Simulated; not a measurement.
Single-point calculation, with input and output: Si2H3OF

Si2H3OF, SMILES F[Si]O[SiH3], computed with RKS r2SCAN-D4/def2-TZVPP.

The geometry is a minimum found at another level. The geometry comes from this level: PBE0-D4/def2-TZVP.

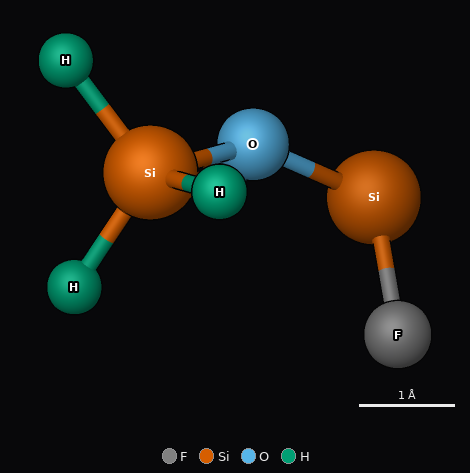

*The structure (ball-and-stick view, seen at a tilt).*

Bond lengths as drawn: F–Si 1.62 Å, H–Si 1.48 Å and O–Si 1.63 to 1.66 Å.

Results in brief:

- outcome: converged
- total energy: −20570.1788 eV
- mean-field energy: −20570.1440 eV
- dispersion energy: −0.0347 eV
- SCF solution under orbital rotations: stable
- hardware: 2 threads of Arm Neoverse V2, 23 GiB of memory available, shared host
- wall time: 5 s (CPU time 9.5 s)
- peak memory: 0.22 GiB

Input file:
```yaml
crystal:
  periodic: [false, false, false]
  atoms:
    - {symbol: F, position_ang: [0.639288, -1.829498, 1.608675]}
    - {symbol: Si, position_ang: [-0.428710, -2.165511, 0.441497]}
    - {symbol: O, position_ang: [-0.538268, -0.736460, -0.334595]}
    - {symbol: Si, position_ang: [-0.025556, 0.837137, -0.406731]}
    - {symbol: H, position_ang: [-0.705066, 1.480661, -1.555506]}
    - {symbol: H, position_ang: [-0.385726, 1.537825, 0.849986]}
    - {symbol: H, position_ang: [1.444049, 0.875846, -0.603326]}
basis:
  gaussian: {orbitals: def2-TZVPP}
hamiltonian: {xc: r2scan, dispersion: d4}
```

Command:
```bash
dft run in.yaml --threads 2 --pin off --events-out ev --progress --plain --max-ram 4352MiB
```

The program's output:
```
Functional definition: r2SCAN
  name "r2SCAN"
  cite "Furness, Kaplan, Ning, Perdew & Sun, J. Phys. Chem. Lett. 11, 8208 (2020) doi:10.1021/acs.jpclett.0c02405"
  cite "Furness, Kaplan, Ning, Perdew & Sun, J. Phys. Chem. Lett. 11, 9248 (2020) doi:10.1021/acs.jpclett.0c03077"
  parent r2scan
  parameter k0 = 0.174
  parameter k1 = 0.065
  parameter a1 = 4.9479
  exchange = r2scan_x(k0 = k0, k1 = k1, a1 = a1)
  correlation = r2scan_c
1060 factors; their error is unknown
mean field evaluation 1: about -20563.2421 eV, gradient 6.7e1 eV
mean field evaluation 2: about -20523.9411 eV, gradient 1.5e2 eV
mean field evaluation 4: about -20569.8065 eV, gradient 1.6e1 eV
mean field evaluation 8: about -20570.1769 eV, gradient 1.8e-1 eV
mean field evaluation 16: about -20570.1440 eV, gradient 8.0e-5 eV
mean field -20570.14399286 eV, -755.9388487931 hartree, gradient 8.0e-5 eV, S^2 0.000000; 0 other end points of the search recorded, 0 dependent functions left out
reference -20570.14400488 eV, -755.9388492351 hartree; 24, 24 occupied and 164, 164 virtual orbitals, 1060 factors
Total energy: -20570.17875026 eV, -755.9401261043 hartree
```
